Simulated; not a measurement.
# BP (F-43m): P_i (4-fold void), q = +1

Aim: the structure, spin and electronic states of P_i (4-fold void) in BP (F-43m) with charge +1. The model is a cell of 54 host atoms with 1 P put in.

Calculated with an electronic-structure code; plane-wave PAW DFT, r2SCAN and PBEsol; relaxation and single points of a defect supercell at fixed charge in a uniform background.

## (1) Starting point

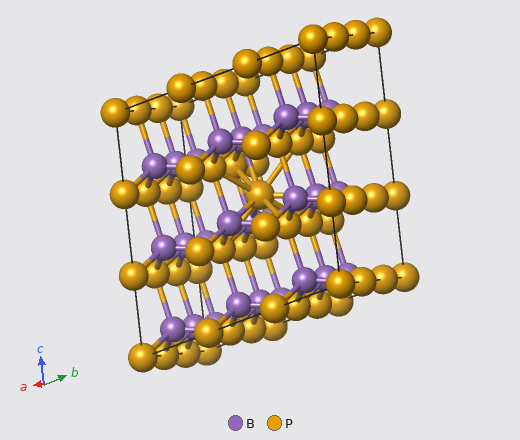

Start, viewed slightly off an axis; boron purple, phosphorus orange. Bonds to atoms that aren't drawn are left out. Some periodic images of atoms are drawn too.

The cell holds 55 atoms: 27 B and 28 P. Cell: a = 9.623 Å, b = 9.623 Å, c = 9.623 Å, α = 60.0°, β = 60.0°, γ = 60.0°. It derives from BP (space group F-43m). Nearest the centre at fractional (0.750, 0.083, 0.750): P55 at 0.00 Å, B41 at 1.96 Å, B37 at 1.96 Å, B5 at 1.96 Å, B47 at 1.96 Å, P36 at 2.27 Å, P52 at 2.27 Å, P22 at 2.27 Å. The cell carries charge +1.

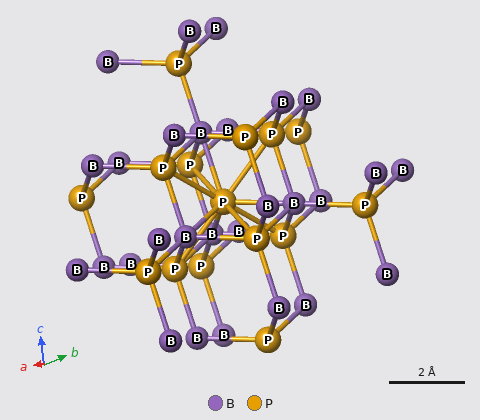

The atoms within 5 Å of the centre.

Screening for the image-charge correction: ε∞ = 9.31, ε0 = 9.42, computed on the host (DFPT, PBEsol, on the r2SCAN cell), and a cell off the functional's own equilibrium shifts the ionic part.

The cell's shortest repeat is 9.6 Å.

## (2) Relaxation, r2SCAN

Each atom starts 0.05 Å or so off its site in a random direction: a symmetric start keeps its symmetry, and would miss off-centre moves and Jahn–Teller distortions. Forces are taken on a 2×2×2 shifted mesh. The cell holds 1 electron fewer than the neutral one, with a uniform background that keeps it neutral on the whole.

Input file qp1.relax/input.yaml:

```yaml
crystal:
  lattice:
    - [0.0, 6.8048027, 6.8048027]
    - [6.8048027, 0.0, 6.8048027]
    - [6.8048027, 6.8048027, 0.0]
  atoms:
    - { symbol: B, position: [0.0, 0.0, 0.0] }
    - { symbol: P, position: [0.25, 0.25, 0.25] }
    - { symbol: B, position: [0.0, 0.0, 0.33333333] }
    - { symbol: P, position: [0.25, 0.25, 0.58333333] }
    - { symbol: B, position: [0.0, 0.0, 0.66666667] }
    - { symbol: P, position: [0.25, 0.25, 0.91666667] }
    - { symbol: B, position: [0.0, 0.33333333, 0.0] }
    - { symbol: P, position: [0.25, 0.58333333, 0.25] }
    - { symbol: B, position: [0.0, 0.33333333, 0.33333333] }
    - { symbol: P, position: [0.25, 0.58333333, 0.58333333] }
    - { symbol: B, position: [0.0, 0.33333333, 0.66666667] }
    - { symbol: P, position: [0.25, 0.58333333, 0.91666667] }
    - { symbol: B, position: [0.0, 0.66666667, 0.0] }
    - { symbol: P, position: [0.25, 0.91666667, 0.25] }
    - { symbol: B, position: [0.0, 0.66666667, 0.33333333] }
    - { symbol: P, position: [0.25, 0.91666667, 0.58333333] }
    - { symbol: B, position: [0.0, 0.66666667, 0.66666667] }
    - { symbol: P, position: [0.25, 0.91666667, 0.91666667] }
    - { symbol: B, position: [0.33333333, 0.0, 0.0] }
    - { symbol: P, position: [0.58333333, 0.25, 0.25] }
    - { symbol: B, position: [0.33333333, 0.0, 0.33333333] }
    - { symbol: P, position: [0.58333333, 0.25, 0.58333333] }
    - { symbol: B, position: [0.33333333, 0.0, 0.66666667] }
    - { symbol: P, position: [0.58333333, 0.25, 0.91666667] }
    - { symbol: B, position: [0.33333333, 0.33333333, 0.0] }
    - { symbol: P, position: [0.58333333, 0.58333333, 0.25] }
    - { symbol: B, position: [0.33333333, 0.33333333, 0.33333333] }
    - { symbol: P, position: [0.58333333, 0.58333333, 0.58333333] }
    - { symbol: B, position: [0.33333333, 0.33333333, 0.66666667] }
    - { symbol: P, position: [0.58333333, 0.58333333, 0.91666667] }
    - { symbol: B, position: [0.33333333, 0.66666667, 0.0] }
    - { symbol: P, position: [0.58333333, 0.91666667, 0.25] }
    - { symbol: B, position: [0.33333333, 0.66666667, 0.33333333] }
    - { symbol: P, position: [0.58333333, 0.91666667, 0.58333333] }
    - { symbol: B, position: [0.33333333, 0.66666667, 0.66666667] }
    - { symbol: P, position: [0.58333333, 0.91666667, 0.91666667] }
    - { symbol: B, position: [0.66666667, 0.0, 0.0] }
    - { symbol: P, position: [0.91666667, 0.25, 0.25] }
    - { symbol: B, position: [0.66666667, 0.0, 0.33333333] }
    - { symbol: P, position: [0.91666667, 0.25, 0.58333333] }
    - { symbol: B, position: [0.66666667, 0.0, 0.66666667] }
    - { symbol: P, position: [0.91666667, 0.25, 0.91666667] }
    - { symbol: B, position: [0.66666667, 0.33333333, 0.0] }
    - { symbol: P, position: [0.91666667, 0.58333333, 0.25] }
    - { symbol: B, position: [0.66666667, 0.33333333, 0.33333333] }
    - { symbol: P, position: [0.91666667, 0.58333333, 0.58333333] }
    - { symbol: B, position: [0.66666667, 0.33333333, 0.66666667] }
    - { symbol: P, position: [0.91666667, 0.58333333, 0.91666667] }
    - { symbol: B, position: [0.66666667, 0.66666667, 0.0] }
    - { symbol: P, position: [0.91666667, 0.91666667, 0.25] }
    - { symbol: B, position: [0.66666667, 0.66666667, 0.33333333] }
    - { symbol: P, position: [0.91666667, 0.91666667, 0.58333333] }
    - { symbol: B, position: [0.66666667, 0.66666667, 0.66666667] }
    - { symbol: P, position: [0.91666667, 0.91666667, 0.91666667] }
    - { symbol: P, position: [0.75, 0.083333, 0.75] }
  host:
    repeats: [3, 3, 3]
    atoms:
      - { symbol: B, position: [0.0, 0.0, 0.0] }
      - { symbol: P, position: [0.75, 0.75, 0.75] }
total_charge: 1
basis:
  ecutwfc: 500
  xc_grid: 2
hamiltonian:
  xc: r2scan
kpoints:
  mp_grid: { grid: [2, 2, 2], shift: [0.5, 0.5, 0.5] }
scf:
  occupations: { method: fixed }
  max_iter: 80
output:
  forces: true
  charged_corrections:
    epsilon: 9.31
    static_epsilon: 9.42
    defect_position: [0.75, 0.083333, 0.75]
relax:
  f_tol: 0.02
  max_steps: 80
  random_displacement: { amplitude: 0.05, seed: 5221 }
checkpoint:
  write: "../qp1.relax.run"
  compress: false
  write_wavefunctions: true
  write_every: 100000
```

The run is started by

```sh
dft run input.yaml --threads 4 --pin off --max-ram 7536MiB --backend cpu --events-out ev --progress --plain --runs-dir out
```

Numbers of over 12 decimals in the logs are rounded to 6 here.

The log of the run:

```text
[... repeated set-up lines and file paths are left out, and long positions are rounded to six places ...]
Engine: dft, aarch64-unknown-linux-gnu
Pseudopotentials: kind: paw
Pseudopotential: B, paw, valence charge 3, recommended cutoff 500 eV (meta_gga), B.paw
Pseudopotential: P, paw, valence charge 5, recommended cutoff 500 eV (meta_gga), P.paw
Functional definition: r2SCAN
  parameter k0 = 0.174
  parameter k1 = 0.065
  parameter a1 = 4.9479
  exchange = r2scan_x(k0 = k0, k1 = k1, a1 = a1)
  correlation = r2scan_c
Crystal: 55 atoms, lattice volume = 630.197 Å³
Basis set: ecut = 500 eV, 16049 PW (Γ), exchange–correlation on 144×144×144 points (8 copies of the dense FFT grid, shifted against one another)
Bands: 165, of which v1, the nominal top of the filled ones, is band 110 counted from 1 (109 counted from 0)
Symmetry: 1 space group operations
k-points: 4 of 8 (time reversal used)
Non-local potential: B, projectors of the file, l = 0: 2, l = 1: 2, l = 2: 1
Non-local potential: P, projectors of the file, l = 0: 2, l = 1: 2, l = 2: 2
PAW form: soft (Blöchl's): semilocal exchange-correlation on the pseudo side does not see the compensation charge
PAW frozen core: B, regenerated for the run's functional (the file was generated under x = pbe(κ = 0.804, μ = 0.219515), c = pbe(β = 0.066725))
PAW frozen core: P, regenerated for the run's functional (the file was generated under x = pbe(κ = 0.804, μ = 0.219515), c = pbe(β = 0.066725))
PAW one-centre angular grid: B, 302 points (default); XC on 160 Gauss nodes
PAW one-centre angular grid: P, 302 points (default); XC on 160 Gauss nodes
Initial density: superposition of atomic densities (neutral atoms scaled as one to the charged cell's electrons: chi_scale 0, normalization atom), corrected by the library's trained network
Initial wavefunctions: pseudopotential atomic-orbital guess
Functional: x = r2scan, c = r2scan; τ floored in thin density (d = 2e-4 eV/Å³)
SCF iter   1: F=—  HF=-25506.403712 eV  |F-HF|=—  |Δ(HF+E_count)|=         —  Δρ=5.89e-3  dr2=3.52e-1  dr2_τ=3.56e0  ethr=1.77e-3  ⟨swp⟩=6.2  Hψ=2487  notcnv=0  defer=210
preconditioner: auto → Resta (q_TF=auto, 2.289 Å⁻¹)  ε∞=4.6  [insulator: Δε(μ)=0.012 eV  Ē_g=11.493 eV  n_scr=136 (ndim 8)  ℏωp=21.9 eV  f_vac=0.000  ε∞_Penn≈4.6]
SCF iter   2: F=—  HF=-25507.279037 eV  |F-HF|=—  |Δ(HF+E_count)|=   8.75e-1  Δρ=3.87e-3  dr2=6.91e-2  dr2_τ=1.68e-3  ethr=1.60e-4  ⟨swp⟩=3.0  Hψ=1151  notcnv=0  defer=212
SCF iter   3: F=—  HF=-25507.275474 eV  |F-HF|=—  |Δ(HF+E_count)|=   3.56e-3  Δρ=9.25e-4  dr2=8.03e-3  dr2_τ=7.26e-4  ethr=3.14e-5  ⟨swp⟩=3.0  Hψ=920  notcnv=0  defer=212
SCF iter   4: F=—  HF=-25507.274902 eV  |F-HF|=—  |Δ(HF+E_count)|=   5.72e-4  Δρ=2.36e-4  dr2=4.26e-4  dr2_τ=5.69e-5  ethr=3.65e-6  ⟨swp⟩=3.5  Hψ=986  notcnv=0  defer=212
SCF iter   5: F=—  HF=-25507.274942 eV  |F-HF|=—  |Δ(HF+E_count)|=   4.01e-5  Δρ=7.76e-5  dr2=3.51e-5  dr2_τ=3.74e-6  ethr=1.94e-7  ⟨swp⟩=2.2  Hψ=861  notcnv=0  defer=212
SCF iter   6: F=-25507.274958 eV  HF=-25507.274959 eV  |F-HF|=6.93e-7  |Δ(HF+E_count)|=   1.65e-5  Δρ=1.83e-5  dr2=3.54e-6  dr2_τ=1.33e-7  ethr=4.55e-9  ⟨swp⟩=5.5  Hψ=2159  notcnv=0
SCF 1 converged in 6 iterations: F = -25507.274958 eV  dr2 = 3.54e-6
  greatest PAW one-centre occupation: 0.851 electrons in one spin orbital (limit 2), on the P atom at site 54 (counted from 0), in its partial waves of l = 0
relax step   1: F+E_penalty+E_count = -25507.27495793 eV  Δ(F+E_penalty+E_count) = +0.000e0 eV  max|allowed force component| = 3.655e0 eV/Å  Δτ_max = 0.0000 Å  (6 SCF iters, dr2 threshold 1.00e-5 eV, accepted)
[... the SCF cycles and remarks between the steps are left out from here to the last step ...]
relax step   2: F+E_penalty+E_count = -25509.08541573 eV  Δ(F+E_penalty+E_count) = -1.810e0 eV  max|allowed force component| = 1.809e0 eV/Å  Δτ_max = 0.0966 Å  (5 SCF iters, dr2 threshold 1.00e-4 eV, accepted)
relax step   3: F+E_penalty+E_count = -25509.89139316 eV  Δ(F+E_penalty+E_count) = -8.060e-1 eV  max|allowed force component| = 1.276e0 eV/Å  Δτ_max = 0.2000 Å  (5 SCF iters, dr2 threshold 1.00e-4 eV, accepted)
relax step   4: F+E_penalty+E_count = -25510.21754706 eV  Δ(F+E_penalty+E_count) = -3.262e-1 eV  max|allowed force component| = 1.483e0 eV/Å  Δτ_max = 0.2000 Å  (5 SCF iters, dr2 threshold 1.00e-4 eV, accepted)
relax step   5: F+E_penalty+E_count = -25510.66628686 eV  Δ(F+E_penalty+E_count) = -4.487e-1 eV  max|allowed force component| = 1.284e0 eV/Å  Δτ_max = 0.1947 Å  (5 SCF iters, dr2 threshold 1.00e-4 eV, accepted)
relax step   6: F+E_penalty+E_count = -25511.09267089 eV  Δ(F+E_penalty+E_count) = -4.264e-1 eV  max|allowed force component| = 3.061e-1 eV/Å  Δτ_max = 0.2000 Å  (5 SCF iters, dr2 threshold 1.00e-4 eV, accepted)
relax step   7: F+E_penalty+E_count = -25511.14100527 eV  Δ(F+E_penalty+E_count) = -4.833e-2 eV  max|allowed force component| = 1.723e-1 eV/Å  Δτ_max = 0.1540 Å  (6 SCF iters, dr2 threshold 5.85e-6 eV, accepted)
relax step   8: F+E_penalty+E_count = -25511.14459118 eV  Δ(F+E_penalty+E_count) = -3.586e-3 eV  max|allowed force component| = 1.359e-1 eV/Å  Δτ_max = 0.0441 Å  (5 SCF iters, dr2 threshold 1.85e-6 eV, accepted)
relax step   9: F+E_penalty+E_count = -25511.14813370 eV  Δ(F+E_penalty+E_count) = -3.543e-3 eV  max|allowed force component| = 2.418e-2 eV/Å  Δτ_max = 0.0235 Å  (4 SCF iters, dr2 threshold 5.85e-6 eV, accepted)
SCF iter   1: F=—  HF=-25511.148490 eV  |F-HF|=—  |Δ(HF+E_count)|=         —  Δρ=1.54e-4  dr2=1.46e-4  dr2_τ=6.24e-5  ethr=4.43e-7  ⟨swp⟩=5.0  Hψ=1371  notcnv=0  defer=212
SCF iter   2: F=—  HF=-25511.148511 eV  |F-HF|=—  |Δ(HF+E_count)|=   2.18e-5  Δρ=8.33e-5  dr2=3.15e-5  dr2_τ=3.59e-7  ethr=6.64e-8  ⟨swp⟩=2.8  Hψ=1071  notcnv=0  defer=212
SCF iter   3: F=—  HF=-25511.148285 eV  |F-HF|=—  |Δ(HF+E_count)|=   2.26e-4  Δρ=1.45e-5  dr2=1.23e-6  dr2_τ=6.18e-8  ethr=1.43e-8  ⟨swp⟩=2.0  Hψ=912  notcnv=0  defer=212
SCF iter   4: F=-25511.148285 eV  HF=-25511.148285 eV  |F-HF|=2.95e-10  |Δ(HF+E_count)|=   6.04e-8  Δρ=2.82e-6  dr2=5.12e-8  dr2_τ=1.86e-9  ethr=4.55e-11  ⟨swp⟩=4.0  Hψ=2344  notcnv=0
SCF 10 converged in 4 iterations: F = -25511.148285 eV  dr2 = 5.12e-8
relax step  10: F+E_penalty+E_count = -25511.14828545 eV  Δ(F+E_penalty+E_count) = -1.518e-4 eV  max|allowed force component| = 9.762e-3 eV/Å  Δτ_max = 0.0029 Å  (4 SCF iters, accepted)
NSCF: frozen V_eff on 4 k-points
the band table was solved once a step of the walk had ended and its energy, with any forces and stress, was formed, with the checks that follow a solve (3759 applications of the Hamiltonian). They found nothing against the state; [...]
iter 1 solved again at ethr=2.34e-11 eV; its pass at ethr=3.10e-3 eV (dr2=5.15e-8 eV) is discarded
SCF iter   1: F=—  HF=-25511.148285 eV  |F-HF|=—  |Δ(HF+E_count)|=         —  Δρ=2.82e-6  dr2=5.14e-8  dr2_τ=1.86e-9  ethr=2.34e-11  ⟨swp⟩=1.0  Hψ=1836  notcnv=0
SCF iter   2: F=-25511.148285 eV  HF=-25511.148285 eV  |F-HF|=6.74e-9  |Δ(HF+E_count)|=   8.40e-9  Δρ=1.70e-6  dr2=1.35e-8  dr2_τ=2.47e-10  ethr=2.34e-11  ⟨swp⟩=4.0  Hψ=1463  notcnv=0
SCF 11 converged in 2 iterations: F = -25511.148285 eV  dr2 = 1.35e-8
NSCF: frozen V_eff on 4 k-points
the band table was solved once a step of the walk had ended and its energy, with any forces and stress, was formed, with the checks that follow a solve (2430 applications of the Hamiltonian). They found nothing against the state; [...]
SCF converged after 2 iterations
Free energy (F): -25511.148285 eV
Harris-Foulkes:  -25511.148285 eV  (|F-HF|=6.74e-9)
Internal energy: -25511.148285 eV  (E = F + TS)
E sigma→0 (E₀):  -25511.148285 eV
Fermi energy:    9.851720 eV
--- Per-component energies (eV) ---
  E_band       = 577.115147
  E_kinetic    = 3360.836204
  E_local      = -1826.741676  (includes V_loc(G=0)·N_el)
  E_nonlocal   = 1226.787735
  E_hartree    = 478.951246
  E_xc         = -2516.201050
  E_vxc        = -2983.578080  (∫ρ·V_xc dr)
  E_paw        = -18283.428800  (= ΣΔE_a)
  E_vpaw       = -294.709841  (= ΣTr[D̂ρ^β])
  E_aug_tail   = -0.000026  (compensation charges beyond the density's cutoff)
  E_vtau       = 136.618295  (kinetic-family band-sum trace: ∫τ·v_τ [+ j·A + Jᵃ·Aᵃ] dr)
  E_ewald      = -7948.310403
  E_core_change = -3.041516  (= ΣΔE_core)
  E_smearing   = -0.000000  (= −TS)
  E_closure    = -0.000000  (closes the sum)
  E_deformation_potential = 16.644493  (in the stress; not in F)
  Σ components = -25511.148285   (vs F -25511.148285, Δ=0.00e0)
--- Forces (eV/Å), atoms counted from 1 ---
  atom   1  B      0.00094598     0.00068097     0.00181279
  atom   2  P     -0.00030768    -0.00018076    -0.00074816
  [... 2 atoms left out ...]
  atom   5  B     -0.00107248     0.00019575     0.00163918
  [... 16 atoms left out ...]
  atom  22  P     -0.00073277     0.00072176    -0.00194424
  [... 13 atoms left out ...]
  atom  36  P     -0.00041333    -0.00101230    -0.00019986
  atom  37  B      0.00566245     0.00459997    -0.00406947
  [... 2 atoms left out ...]
  atom  40  P     -0.00837092    -0.00972641     0.00048609
  atom  41  B      0.00038761     0.00077479     0.00031709
  [... 5 atoms left out ...]
  atom  47  B      0.00276221    -0.00332665     0.00623972
  [... 4 atoms left out ...]
  atom  52  P      0.00103259    -0.00075054    -0.00146326
  [... 1 atom left out ...]
  atom  54  P     -0.00354862    -0.00253885    -0.00695197
  atom  55  P     -0.00229634     0.00377175     0.00366141
  max |Σ_I F_I| component: 9.83e-4 eV/Å
--- Charged-cell corrections in eV (Makov–Payne, q = +1.000 e, ε = 9.420) ---
  F (periodic)     = -25511.148285  (uncorrected; the corrections below are reported, never added to it)
  E_corr1          = +0.257485  (monopole, q²α_M/2εL)
  F Makov-Payne    = -25510.890801  (F + E_corr1; no measured alignment; for a localised charge, not one spread in a band: unchecked)
  no potential alignment in this run, which stands beside a crystal: run the host's input off dft write-host-input, and read the two finished runs by dft place-levels (neither reads a slab, a wire or a sheet, whose cell leaves a vacuum)
--- Band table (eV) ---
  k-point 0: bands = ["-7.5343", "-6.1998", "-5.4687", "-5.2310", [... 157 left out ...] "15.9431", "16.6587", "16.8455", "16.8469"]
  k-point 1: bands = ["-7.4573", "-6.2568", "-5.7652", "-5.5238", [... 157 left out ...] "15.8452", "15.9269", "16.0366", "16.0650"]
  [... further k-points left out ...]
--- Relaxed structure (10 steps of the walk, 10 accepted, 0 SCFs on fresh bases) ---
  F+E_penalty+E_count = -25511.14828545 eV   max|allowed force component| = 9.762e-3 eV/Å
  atoms:
    - { symbol: B, position: [0.003201, -0.004002, 0.004070] }
    - { symbol: P, position: [0.249403, 0.249654, 0.250289] }
    [... 2 atoms left out ...]
    - { symbol: B, position: [0.005689, -0.008368, 0.658345] }
    [... 16 atoms left out ...]
    - { symbol: P, position: [0.578553, 0.250622, 0.579325] }
    [... 13 atoms left out ...]
    - { symbol: P, position: [0.578561, 0.912625, 0.917302] }
    - { symbol: B, position: [0.657511, -0.009148, 0.006682] }
    [... 2 atoms left out ...]
    - { symbol: P, position: [0.932911, 0.266523, 0.559740] }
    - { symbol: B, position: [0.665416, -0.000385, 0.666298] }
    [... 5 atoms left out ...]
    - { symbol: B, position: [0.657467, 0.339995, 0.657606] }
    [... 4 atoms left out ...]
    - { symbol: P, position: [0.916422, 0.912868, 0.579556] }
    [... 1 atom left out ...]
    - { symbol: P, position: [0.932967, 0.892982, 0.933222] }
    - { symbol: P, position: [0.785842, 0.121393, 0.788139] }
```

Wall time 4.1 min (4 threads of Arm Neoverse V1, shared host); peak memory 3 GiB; 16 min of CPU time.

Step by step:

```csv
step,energy less that of the first step (eV),largest force component (eV/Å)
1,0.0000,3.6548
2,-1.8105,1.8089
3,-2.6164,1.2764
4,-2.9426,1.4827
5,-3.3913,1.2837
6,-3.8177,0.3061
7,-3.8660,0.1723
8,-3.8696,0.1359
9,-3.8732,0.0242
10,-3.8733,0.0098
```

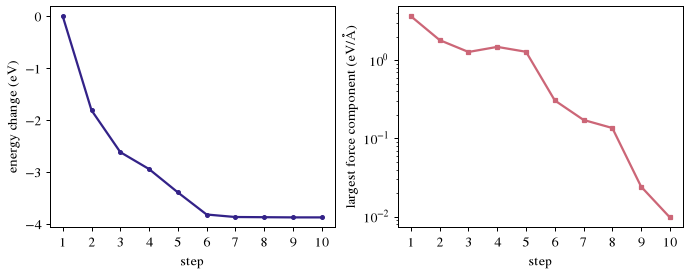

Energy and largest force along the relaxation.

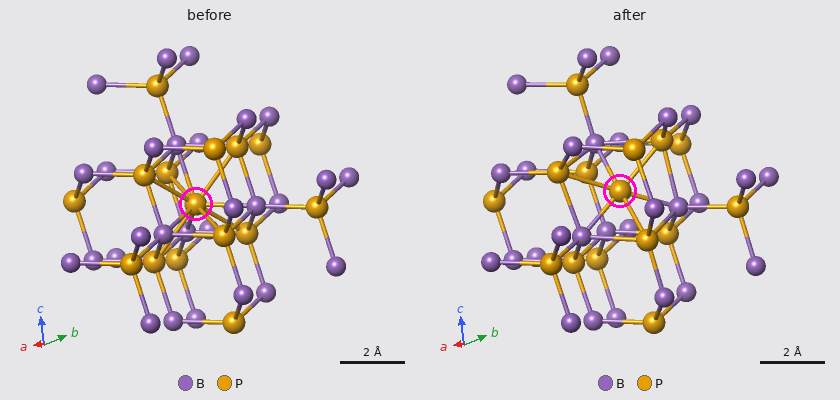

Before and after: the atoms that start within 5 Å of the centre. P55, which moves most, is ringed if it is among them.

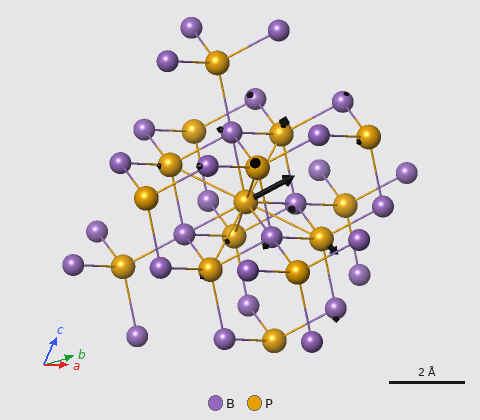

Displacements in the relaxation from the typed sites near the centre, exaggerated, the mean shift taken out; the longest in the cell stands for 0.88 Å.

The atoms that moved most (Å, from the sites as typed, ahead of the random displacement, the mean shift of all atoms taken out):

```csv
atom,dx,dy,dz,length
P55,0.514,0.505,0.505,0.880
P24,0.231,-0.049,-0.049,0.241
P54,-0.053,0.225,-0.048,0.236
P40,-0.052,-0.048,0.225,0.236
B37,-0.021,-0.015,-0.123,0.125
B47,-0.021,-0.123,-0.015,0.125
B5,-0.118,-0.016,-0.016,0.120
B13,-0.070,0.049,-0.070,0.110
```

The largest force component ends at 0.0098 eV/Å, within the tolerance of 0.02 eV/Å. The energy fell by 3.87 eV, counted from the randomly displaced start.

Neighbours of P55 at the end:

```csv
atom,distance (Å)
B37,1.959
B47,1.960
B5,1.967
P24,2.134
P40,2.140
P54,2.140
B41,2.860
P36,2.931
P22,2.931
P52,2.936
P42,2.964
```

[end of part 1 of 2]

[Logs are printed without paths, hosts, clocks, repeated set-up lines and the standing remarks that a program may print on its own settings, such as how far it seeks lower states.]

[Hosts, paths, dates, database ids (printed as entryN), source tags and the programs' standing remarks are cut or masked in the printed files.]

[A defect's name tells the site on which it was built; relaxed atoms can leave that site.]

[For some hosts the program warned that the k-mesh of the response run may be too coarse for force constants and the static dielectric constant; such warnings are not shown here.]
